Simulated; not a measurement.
## ZnS (F-43m): phonons and vibrational spectra

Aim: the vibrations of ZnS (F-43m), their spectra, and whether the structure is stable.

Method: DFT PBE, scalar-relativistic, plane waves, PAW.

**Measured values to reproduce.**

For ZnS, sphalerite (zinc blende) (untreated commercial multispectral-grade CVD/HIP polycrystalline window), “On the Surface Hardening of Zinc Sulfide Windows by Gallium Sulfide” (2024, pmc:11595366) gives, by powder X-ray diffraction: lattice constant a (cubic a, untreated; bracketed figure appears to be the next digit …) 5.411 Å [commercial polycrystalline ceramic window; bracketed digit ambiguous (next digit or …].

“Electronic, vibrational, and thermodynamic properties of ZnS (zincblende and rocksalt structure)” (2009, arxiv:0911.5022) quotes from earlier work for ZnS, zincblende (literature value, sample not described, 19 K): band gap (direct gap E0 at Gamma) 3.85 eV [literature value at 19 K; includes electron-phonon renormalization, which the paper puts …].

The database entry behind the starting cell differs from later determinations by our own check (about 0.1 % short), so it need not match the best structure at ambient conditions.

## 1. Set-up

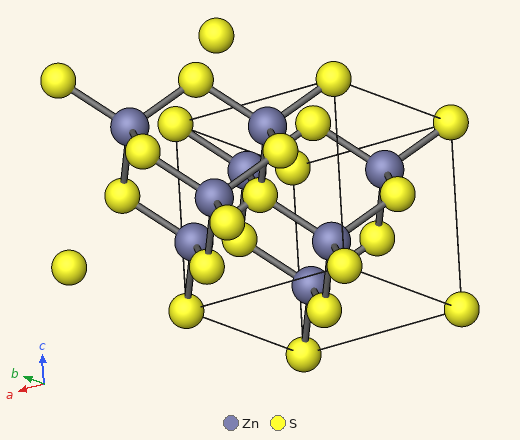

The cell as given, from a free direction (zinc blue, sulfur yellow). 1×2×1 cells are drawn. This picture shows the conventional cell, with its axes. Bonds to atoms that aren't drawn are left out. Some periodic images of atoms are drawn too.

## 2. Relaxation

The cell and atoms are relaxed, since residual forces and stress would shift the frequencies.

Contents of input.yaml:

```yaml
crystal:
  lattice:
    - [0.0, 2.702, 2.702]
    - [2.702, 0.0, 2.702]
    - [2.702, 2.702, 0.0]
  atoms:
    - { symbol: Zn, position: [0.25, 0.25, 0.25] }
    - { symbol: S, position: [0.0, 0.0, 0.0] }
kpoints:
  mp_grid: { grid: [8, 8, 8] }
hamiltonian:
  xc: pbe
scf:
  occupations: { method: gaussian, width: 0.02 }
output:
  forces: true
  stress: true
  eigenvalues: true
  write_density: true
  write_potential: true
  elf: true
  volumetric_format: npy
relax:
  adjacent_minimum: "off"
  f_tol: 0.005
  max_steps: 80
  cell: { stress_tol: 0.05 }
```

On the command line:

```sh
> dft run input.yaml --threads 4 --pin off --max-ram 7168MiB --backend cpu --events-out ev --progress --plain --runs-dir out
```

Numbers of over 12 decimals in the logs are rounded to 6 here.

Output:

```text
Engine: dft, aarch64-unknown-linux-gnu
Pseudopotentials: kind: paw
Pseudopotential: Zn, paw, valence charge 12, recommended cutoff 420 eV (normal), Zn.paw
Pseudopotential: S, paw, valence charge 6, recommended cutoff 420 eV (normal), S.paw
Functional definition: PBE
  parameter kappa = 0.804
  parameter beta = 0.066725
  exchange = pbe_x(kappa = kappa, mu = beta*pi^2/3)
  correlation = pbe_c(beta = beta)
Crystal: 2 atoms, lattice volume = 39.454 Å³
Basis set: ecut = 420 eV, 749 PW (Γ), exchange–correlation on 54×54×54 points (8 copies of the dense FFT grid, shifted against one another)
Bands: 13, of which v1, the nominal top of the filled ones, is band 9 counted from 1 (8 counted from 0)
Symmetry: 24 space group operations
Space group: F-43m (ITA 216), of the structure as read, at distance tolerance 3.4e-5 Å
k-points: 29 of 512 (time reversal used)
Non-local potential: Zn, projectors of the file, l = 0: 2, l = 1: 2, l = 2: 3, l = 3: 1
Non-local potential: S, projectors of the file, l = 0: 2, l = 1: 2, l = 2: 2
PAW form: soft (Blöchl's): semilocal exchange-correlation on the pseudo side does not see the compensation charge
PAW one-centre angular grid: Zn, 590 points (default); XC on 64 Gauss nodes
PAW one-centre angular grid: S, 110 points (default); XC on 64 Gauss nodes
Initial density: superposition of atomic densities (neutral atoms: chi_scale 0, normalization atom), corrected by the library's trained network
Initial wavefunctions: pseudopotential atomic-orbital guess
Functional: x = pbe(κ = 0.804, μ = 0.219515), c = pbe(β = 0.066725)
SCF iter   1: F=—  HF=-4222.729593 eV  |F-HF|=—  |Δ(HF+E_count)|=         —  Δρ=5.92e-4  dr2=1.79e-4  ethr=1.77e-3  ⟨swp⟩=5.8  Hψ=2306  notcnv=0
preconditioner: auto → none  [insulator: Δε(μ)=2.102 eV  Ē_g=12.204 eV  σ=0.020 eV  W_gap=1.00  n_scr=14 (ndim 8)  ℏωp=25.1 eV  f_vac=0.026  D(μ)=0.00/eV (n_scr^D=0)  ε∞_Penn≈5.2]
SCF iter   2: F=—  HF=-4222.729851 eV  |F-HF|=—  |Δ(HF+E_count)|=   2.57e-4  Δρ=5.25e-4  dr2=5.01e-5  ethr=9.94e-7  ⟨swp⟩=2.6  Hψ=972  notcnv=0
SCF iter   3: F=—  HF=-4222.729867 eV  |F-HF|=—  |Δ(HF+E_count)|=   1.60e-5  Δρ=1.66e-4  dr2=7.65e-6  ethr=2.78e-7  ⟨swp⟩=2.0  Hψ=609  notcnv=0
SCF iter   4: F=—  HF=-4222.729873 eV  |F-HF|=—  |Δ(HF+E_count)|=   6.76e-6  Δρ=7.02e-5  dr2=9.82e-7  ethr=4.25e-8  ⟨swp⟩=2.0  Hψ=609  notcnv=0
SCF iter   5: F=—  HF=-4222.729877 eV  |F-HF|=—  |Δ(HF+E_count)|=   3.18e-6  Δρ=3.45e-5  dr2=3.19e-7  ethr=5.46e-9  ⟨swp⟩=2.0  Hψ=638  notcnv=0
SCF iter   6: F=-4222.729877 eV  HF=-4222.729877 eV  |F-HF|=8.09e-9  |Δ(HF+E_count)|=   5.21e-7  Δρ=3.57e-6  dr2=2.15e-9  ethr=5.56e-10  ⟨swp⟩=6.0  Hψ=2296  notcnv=0
SCF 1 converged in 6 iterations: F = -4222.729877 eV  dr2 = 2.15e-9
  greatest PAW one-centre occupation: 0.983 electrons in one spin orbital (limit 2), on the Zn atom at site 0 (counted from 0), in its partial waves of l = 2
relax step   1: F+E_penalty+E_count = -4222.72987708 eV  Δ(F+E_penalty+E_count) = +0.000e0 eV  max|allowed force component| = 1.943e-16 eV/Å  Δτ_max = 0.0000 Å  P = +1.599 GPa  Ω = 39.454 Å³  (6 SCF iters, dr2 threshold 1.00e-7 eV, accepted)
Crystal: 2 atoms, lattice volume = 39.944 Å³
Initial density: handed on by an earlier stage of this run
Initial wavefunctions: those handed on with the density
iter 1 solved again at ethr=8.48e-7 eV; its pass at ethr=3.10e-3 eV (dr2=1.53e-4 eV) is discarded
SCF iter   1: F=—  HF=-4222.733169 eV  |F-HF|=—  |Δ(HF+E_count)|=         —  Δρ=5.49e-4  dr2=1.13e-4  ethr=8.48e-7  ⟨swp⟩=2.0  Hψ=2692  notcnv=0
preconditioner: auto → none  [insulator: Δε(μ)=2.055 eV  Ē_g=12.143 eV  σ=0.020 eV  W_gap=1.00  n_scr=14 (ndim 8)  ℏωp=24.9 eV  f_vac=0.027  D(μ)=0.00/eV (n_scr^D=0)  ε∞_Penn≈5.2]
SCF iter   2: F=—  HF=-4222.733144 eV  |F-HF|=—  |Δ(HF+E_count)|=   2.54e-5  Δρ=1.94e-4  dr2=1.57e-5  ethr=6.29e-7  ⟨swp⟩=3.0  Hψ=638  notcnv=0
SCF iter   3: F=—  HF=-4222.733146 eV  |F-HF|=—  |Δ(HF+E_count)|=   1.68e-6  Δρ=1.82e-4  dr2=7.21e-6  ethr=8.70e-8  ⟨swp⟩=2.0  Hψ=609  notcnv=0
SCF iter   4: F=—  HF=-4222.733144 eV  |F-HF|=—  |Δ(HF+E_count)|=   1.08e-6  Δρ=2.36e-5  dr2=1.75e-7  ethr=1.11e-9  ⟨swp⟩=6.9  Hψ=2550  notcnv=0
SCF iter   5: F=-4222.733144 eV  HF=-4222.733144 eV  |F-HF|=1.29e-8  |Δ(HF+E_count)|=   4.97e-8  Δρ=8.41e-6  dr2=1.68e-8  ethr=9.73e-10  ⟨swp⟩=9.1  Hψ=2816  notcnv=0
SCF 2 converged in 5 iterations: F = -4222.733144 eV  dr2 = 1.68e-8
relax step   2: F+E_penalty+E_count = -4222.73314442 eV  Δ(F+E_penalty+E_count) = -3.267e-3 eV  max|allowed force component| = 6.014e-17 eV/Å  Δτ_max = 0.0000 Å  P = +0.679 GPa  Ω = 39.944 Å³  energy of the carried Pulay correction = -2.050e-4 eV  (5 SCF iters, dr2 threshold 2.00e-7 eV, accepted)
Crystal: 2 atoms, lattice volume = 40.314 Å³
iter 1 solved again at ethr=4.80e-7 eV; its pass at ethr=3.10e-3 eV (dr2=8.63e-5 eV) is discarded
SCF iter   1: F=—  HF=-4222.733818 eV  |F-HF|=—  |Δ(HF+E_count)|=         —  Δρ=3.96e-4  dr2=6.01e-5  ethr=4.80e-7  ⟨swp⟩=2.0  Hψ=2680  notcnv=0
preconditioner: auto → none  [insulator: Δε(μ)=2.016 eV  Ē_g=12.099 eV  σ=0.020 eV  W_gap=1.00  n_scr=14 (ndim 8)  ℏωp=24.8 eV  f_vac=0.028  D(μ)=0.00/eV (n_scr^D=0)  ε∞_Penn≈5.2]
SCF iter   2: F=—  HF=-4222.733798 eV  |F-HF|=—  |Δ(HF+E_count)|=   2.01e-5  Δρ=1.45e-4  dr2=8.47e-6  ethr=3.34e-7  ⟨swp⟩=2.8  Hψ=602  notcnv=0
SCF iter   3: F=—  HF=-4222.733799 eV  |F-HF|=—  |Δ(HF+E_count)|=   1.40e-6  Δρ=1.33e-4  dr2=4.03e-6  ethr=4.70e-8  ⟨swp⟩=2.0  Hψ=609  notcnv=0
SCF iter   4: F=—  HF=-4222.733798 eV  |F-HF|=—  |Δ(HF+E_count)|=   6.81e-7  Δρ=1.75e-5  dr2=9.15e-8  ethr=1.11e-9  ⟨swp⟩=6.7  Hψ=2489  notcnv=0
SCF iter   5: F=-4222.733798 eV  HF=-4222.733798 eV  |F-HF|=7.55e-9  |Δ(HF+E_count)|=   2.53e-8  Δρ=6.36e-6  dr2=9.79e-9  ethr=5.08e-10  ⟨swp⟩=8.8  Hψ=2694  notcnv=0
SCF 3 converged in 5 iterations: F = -4222.733798 eV  dr2 = 9.79e-9
relax step   3: F+E_penalty+E_count = -4222.73379833 eV  Δ(F+E_penalty+E_count) = -6.539e-4 eV  max|allowed force component| = 9.021e-17 eV/Å  Δτ_max = 0.0000 Å  P = +0.025 GPa  Ω = 40.314 Å³  energy of the carried Pulay correction = -3.580e-4 eV  (5 SCF iters, dr2 threshold 2.00e-7 eV, accepted)
Initial wavefunctions: pseudopotential atomic-orbital guess (no wavefunctions were taken with the density)
iter 1 solved again at ethr=1.93e-7 eV; its pass at ethr=3.10e-3 eV (dr2=3.47e-5 eV) is discarded
SCF iter   1: F=—  HF=-4222.733847 eV  |F-HF|=—  |Δ(HF+E_count)|=         —  Δρ=1.71e-4  dr2=4.21e-7  ethr=1.93e-7  ⟨swp⟩=3.0  Hψ=3258  notcnv=0
preconditioner: auto → none  [insulator: Δε(μ)=2.017 eV  Ē_g=12.099 eV  σ=0.020 eV  W_gap=1.00  n_scr=14 (ndim 8)  ℏωp=24.8 eV  f_vac=0.027  D(μ)=0.00/eV (n_scr^D=0)  ε∞_Penn≈5.2]
SCF iter   2: F=—  HF=-4222.734093 eV  |F-HF|=—  |Δ(HF+E_count)|=   2.46e-4  Δρ=9.60e-5  dr2=4.92e-7  ethr=2.34e-9  ⟨swp⟩=2.0  Hψ=634  notcnv=0
SCF iter   3: F=—  HF=-4222.734168 eV  |F-HF|=—  |Δ(HF+E_count)|=   7.52e-5  Δρ=3.34e-5  dr2=1.17e-7  ethr=2.34e-9  ⟨swp⟩=2.0  Hψ=609  notcnv=0
SCF iter   4: F=—  HF=-4222.734177 eV  |F-HF|=—  |Δ(HF+E_count)|=   9.13e-6  Δρ=5.67e-6  dr2=1.35e-9  ethr=6.48e-10  ⟨swp⟩=2.0  Hψ=609  notcnv=0
SCF iter   5: F=—  HF=-4222.734177 eV  |F-HF|=—  |Δ(HF+E_count)|=   3.12e-7  Δρ=5.93e-7  dr2=3.49e-11  ethr=7.52e-12  ⟨swp⟩=2.3  Hψ=640  notcnv=0
SCF iter   6: F=-4222.734177 eV  HF=-4222.734177 eV  |F-HF|=5.46e-12  |Δ(HF+E_count)|=   3.27e-9  Δρ=6.50e-8  dr2=1.58e-12  ethr=1.00e-12  ⟨swp⟩=5.3  Hψ=1548  notcnv=0
SCF 4 converged in 6 iterations: F = -4222.734177 eV  dr2 = 1.58e-12
relax step   4: F+E_penalty+E_count = -4222.73417737 eV  Δ(F+E_penalty+E_count) = -3.790e-4 eV  max|allowed force component| = 9.714e-17 eV/Å  Δτ_max = 0.0000 Å  P = +0.023 GPa  Ω = 40.314 Å³  stress off target by 2.34e-2 GPa  SCF on the basis re-selected at this cell (its energy is not comparable with the rows above)  (6 SCF iters)
basis re-selected at this cell: Δ(F+E_penalty+E_count) = -3.790e-4 eV, ΔP = -0.001 GPa vs the last step (what re-selecting the basis moved, of the pressure what is left beyond the Pulay correction that the steps carried, after the strain that the cell walked since its last selection, with what the two solves' SCF thresholds leave and, on support functions, any second-order correction that the steps lacked; it is no m [...]
SCF converged after 6 iterations
Free energy (F): -4222.734177 eV
Harris-Foulkes:  -4222.734177 eV  (|F-HF|=5.46e-12)
Internal energy: -4222.734177 eV  (E = F + TS)
E sigma→0 (E₀):  -4222.734177 eV
Fermi energy:    6.517983 eV
--- Per-component energies (eV) ---
  E_band       = 1.398284
  E_kinetic    = 237.805885
  E_local      = -2054.972324  (includes V_loc(G=0)·N_el)
  E_nonlocal   = 642.906750
  E_hartree    = 858.791602
  E_xc         = -234.115024
  E_vxc        = -139.169922  (∫ρ·V_xc dr)
  E_paw        = -2428.751647  (= ΣΔE_a)
  E_vpaw       = -402.754983  (= ΣTr[D̂ρ^β])
  E_aug_tail   = -0.000348  (compensation charges beyond the density's cutoff)
  E_ewald      = -1244.399071
  E_smearing   = -0.000000  (= −TS)
  E_closure    = -0.000000  (closes the sum)
  Σ components = -4222.734177   (vs F -4222.734177, Δ=0.00e0)
--- Forces (eV/Å), atoms counted from 1 ---
  atom   1  Zn    -0.00000000     0.00000000     0.00000000
  atom   2  S      0.00000000    -0.00000000    -0.00000000
  max |Σ_I F_I| component: 4.63e-17 eV/Å
--- Stress (GPa, compression-positive) ---
        0.023414      -0.000000      -0.000000
       -0.000000       0.023414       0.000000
       -0.000000       0.000000       0.023414
  P = ⅓ Tr σ = 0.0234 GPa (0.234 kbar)
--- Band table (eV; the first three rows and the last of 29) ---
  k-point 0: bands = [... 5 lower, -0.2683, 5.5098, 5.5098, 5.5098, 7.5260, 11.8941, 11.8941, 11.8941]
  k-point 1: bands = [... 5 lower, -0.2698, 4.4092, 5.3680, 5.3680, 8.3490, 11.7884, 12.1393, 12.1393]
  k-point 2: bands = [... 5 lower, -0.2668, 2.7282, 5.0583, 5.0583, 8.9154, 12.3772, 12.5011, 12.5011]
  k-point 28: bands = [... 5 lower, 0.1103, 1.0239, 2.8648, 2.8794, 11.2051, 11.4366, 13.3152, 13.7131]
--- Relaxed structure (3 steps of the walk, 3 accepted, 1 SCFs on fresh bases) ---
  F+E_penalty+E_count = -4222.73417737 eV   max|allowed force component| = 9.714e-17 eV/Å   (the final SCF, on the basis selected at the relaxed cell)
  cell:  # Å, volume = 40.3139 Å³
    - [0, 2.721499, 2.721499]
    - [2.721499, 0, 2.721499]
    - [2.721499, 2.721499, 0]
  atoms:
    - { symbol: Zn, position: [0.25, 0.25, 0.25] }
    - { symbol: S, position: [0, 0, 0] }
```

Elapsed: 2.1 s, on 4 threads of Arm Neoverse V2, shared host; peak memory 0.33 GiB; 7.2 s of CPU time.

Step by step:

```tsv
step	energy less that of the first step (eV)	largest force component (eV/Å)	pressure (GPa)	volume (Å³)
1	0.0000	0.0000	1.60	39.45
2	-0.0033	0.0000	0.68	39.94
3	-0.0039	0.0000	0.02	40.31
4*	-0.0043	0.0000	0.02	40.31
```

Relaxation steps marked * repeat the geometry before them on a plane-wave basis chosen anew for their cell, so energy and pressure can jump there.

The run keeps the 24 symmetry operations that it works with, so distortions that break them were not tested.

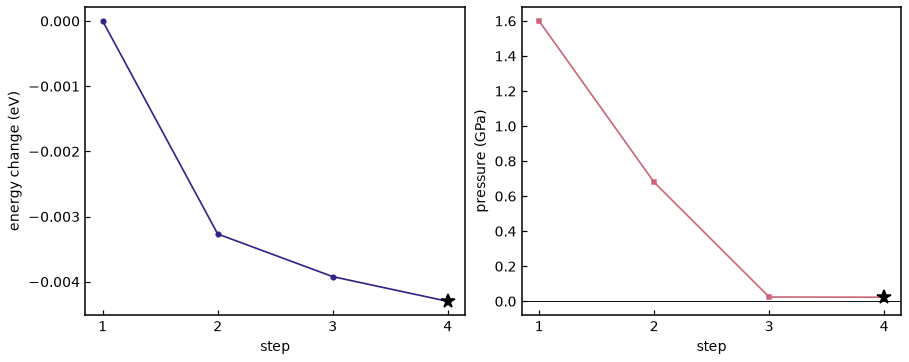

Energy and pressure along the relaxation. Stars mark steps on a basis chosen anew.

```tsv
conventional cell, symmetrised	before	after	change
a (Å)	5.404	5.443	+0.7 %
b (Å)	5.404	5.443	+0.7 %
c (Å)	5.404	5.443	+0.7 %
volume (Å³/atom)	19.73	20.16	+2.2 %
```

The relaxed structure:

```
Zn S
1.0
     0.00000    2.72150    2.72150
     2.72150    0.00000    2.72150
     2.72150    2.72150    0.00000
Zn S
1 1
Cartesian
  1.3607 1.3607 1.3607
  0.0000 0.0000 0.0000
```

This step gave:

* pressure: 0.02341 GPa
* gap on the k-mesh: 2.016 eV
* volume per atom: 20.16 Å³
* direct gap on mesh: 2.016 eV

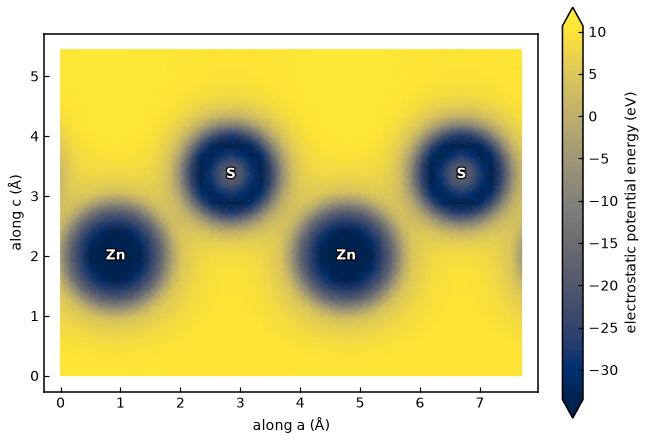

Electrostatic potential energy in the ac plane of a cell with a along [110], b along [-110] and c along [001] of the cube at fractional y = 0.000, with atoms of Zn and S within 0.2 Å of it. With pseudopotentials it is smooth inside the atoms' cores, unlike the true potential. The map starts off the cell's origin, so that atoms lie inside it.

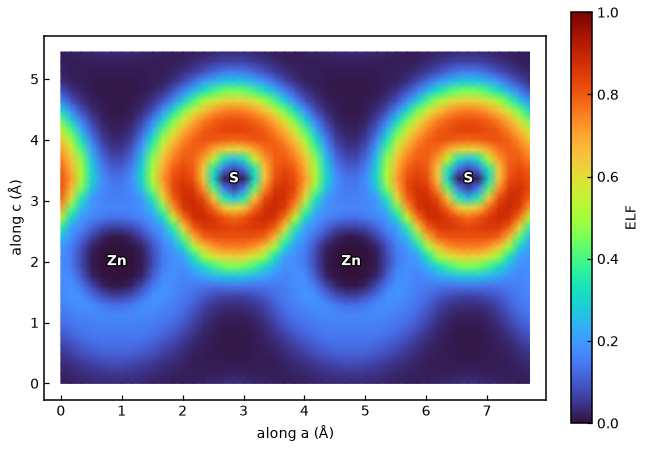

ELF in the ac plane of a cell with a along [110], b along [-110] and c along [001] of the cube at fractional y = 0.000, with atoms of Zn and S within 0.2 Å of it. It is the smooth field of the valence electrons, not physical close to the nuclei. The map starts off the cell's origin, so that atoms lie inside it.

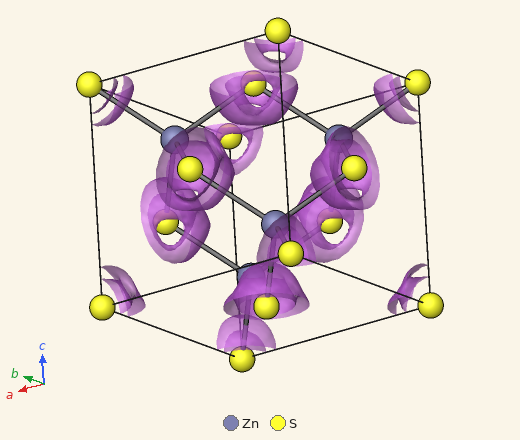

Surface of ELF = 0.81. Bonds to atoms that aren't drawn are left out.

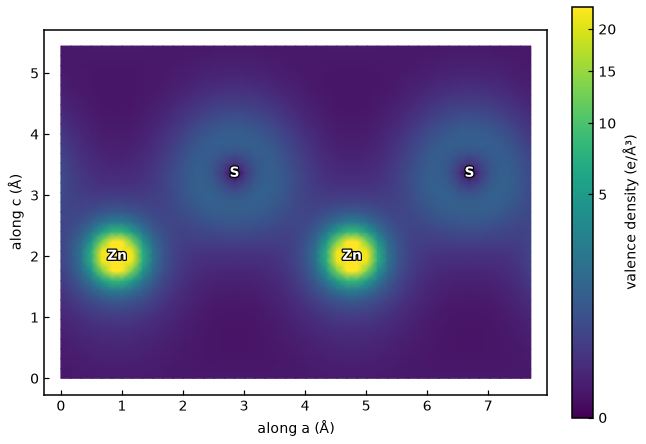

Valence density in the ac plane of a cell with a along [110], b along [-110] and c along [001] of the cube at fractional y = 0.000, with atoms of Zn and S within 0.2 Å of it. It is the smooth field of the valence electrons, not physical close to the nuclei. The map starts off the cell's origin, so that atoms lie inside it. The colour scale is stretched toward low values.

In this step the volume went from 19.73 to 20.16 Å³/atom.

(Continued in part 2 of 2.)

[Logs are printed without paths, hosts, clocks, repeated set-up lines and the standing remarks that a program may print on its own settings, such as how far it seeks lower states.]

[Hosts, paths, dates, database ids (printed as entryN), source tags and the programs' standing remarks are cut or masked in the printed files.]
